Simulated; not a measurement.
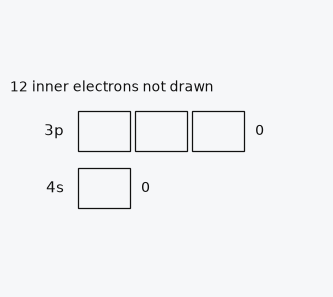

Figure 1. The outer shells as the input fills them: a box for each of the 2l + 1 orbitals, shaded by the share of the shell that is filled, with the electron count at the right.

# Mg: atomic calculation

System: the neutral magnesium atom in the configuration [Ne] 3s2.
Method: non-relativistic Kohn-Sham, exchange-only PBE, spin-polarised, spherical densities, point nucleus (the in-house radial solver).

Input file:
```
Z 12
configuration [Ne] 3s2 3p0 4s0
relativity non-relativistic
functional pbe,
spin polarised
nucleus point
```

Energies in input and log are in hartree, lengths in bohr.

Log:
```
1s      1   1.0000         -46.18699122
2s      1   1.0000          -2.87953579
2p      1   3.0000          -1.67554269
3s      1   1.0000          -0.14925820
3p      1   0.0000          -0.03300835
4s      1   0.0000          -0.00331697
1s      2   1.0000         -46.18699122
2s      2   1.0000          -2.87953579
2p      2   3.0000          -1.67554269
3s      2   1.0000          -0.14925820
3p      2   0.0000          -0.03300835
4s      2   0.0000          -0.00331697
Etot -199.5468677118276
Ekin 199.54686771157483
Encl -478.83986607213217
Eh 95.62682586668309
Exc -15.880695217953308
err 1.8492732557039546e-09
it 14
```

Orbitals:

| orbital | occupation | energy (eV) | ⟨r⟩ (bohr) | outer maximum (bohr) |
| --- | --- | --- | --- | --- |
| 1s up | 1 | −1256.8 | 0.1309 | 0.0854 |
| 1s down | 1 | −1256.8 | 0.1309 | 0.0854 |
| 2s up | 1 | −78.356 | 0.7001 | 0.548 |
| 2s down | 1 | −78.356 | 0.7001 | 0.548 |
| 2p up | 3 | −45.594 | 0.6914 | 0.478 |
| 2p down | 3 | −45.594 | 0.6914 | 0.478 |
| 3s up | 1 | −4.062 | 3.215 | 2.53 |
| 3s down | 1 | −4.062 | 3.215 | 2.53 |
| 3p up | 0 | −0.898 | 5.227 | 3.73 |
| 3p down | 0 | −0.898 | 5.227 | 3.73 |

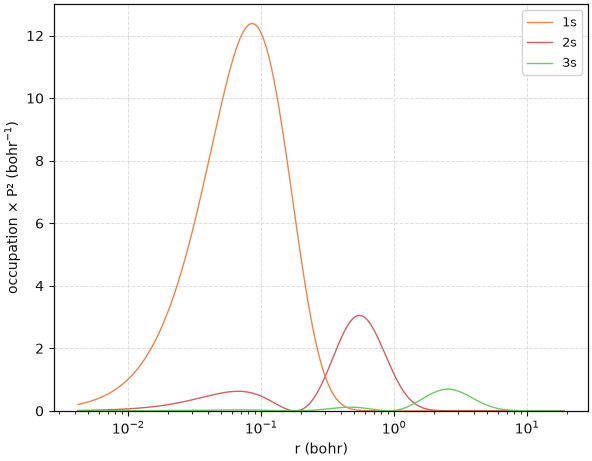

Figure 2. The radial probability densities P² of 3s, 2s and 1s, each times its occupation. 1s: outer maximum at 0.0854 bohr, ⟨r⟩ = 0.131 bohr, 0 nodes, eigenvalue −1257 eV; 2s: outer maximum at 0.548 bohr, ⟨r⟩ = 0.700 bohr, 1 node, eigenvalue −78.4 eV; 3s: outer maximum at 2.53 bohr, ⟨r⟩ = 3.21 bohr, 2 nodes, eigenvalue −4.06 eV.

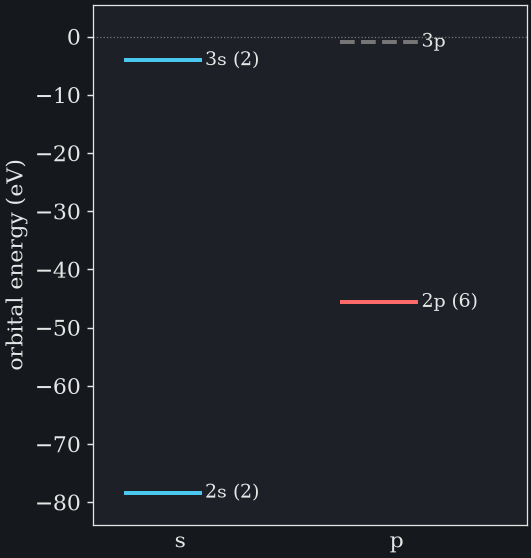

Figure 3. The outer levels are drawn by angular momentum (occupations in brackets, empty levels dashed). The highest occupied level is 3s at −4.06 eV. From the top down the occupied levels run 3s (−4.06 eV), 2p (−45.6 eV), 2s (−78.4 eV). The lowest empty level drawn is 3p at −0.898 eV. The measured ionisation energy (NIST) is 7.65 eV; minus the highest level, 4.06 eV, lies 47 % below it, as is usual for a semilocal functional, whose potential decays too fast.

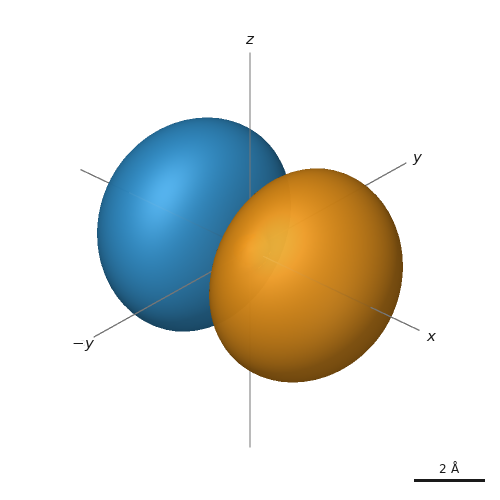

Figure 4. The 3p(x) orbital. The surface of constant |ψ| that holds about 85 % of the electron is drawn, orange where ψ is positive and blue where it is negative. The radial function comes from the spherical calculation and is multiplied by a real spherical harmonic; the overall sign is chosen so that the largest lobe of P(r) is positive. It has the nodal plane yz and 1 radial node, at r = 0.960 bohr; the inner lobes are mostly hidden by the outer ones. The outermost maximum of P² lies at 3.73 bohr, ⟨r⟩ = 5.23 bohr, 90 % of the charge lies within 8.57 bohr, and the eigenvalue is −0.898 eV (the orbital is empty).

Summary:

```
                       quantity                      value
                        outcome                  converged
                   total energy        −199.546868 hartree
                 kinetic energy         199.546868 hartree
        electron–nucleus energy        −478.839866 hartree
                 Hartree energy          95.626826 hartree
    exchange–correlation energy         −15.880695 hartree
radius at density 0.001 e/bohr³                  4.54 bohr
                 SCF iterations                         14
                       hardware  1 CPU thread, shared host
```

The run behind this took 0.14 s of wall time on one thread (processor not recorded).
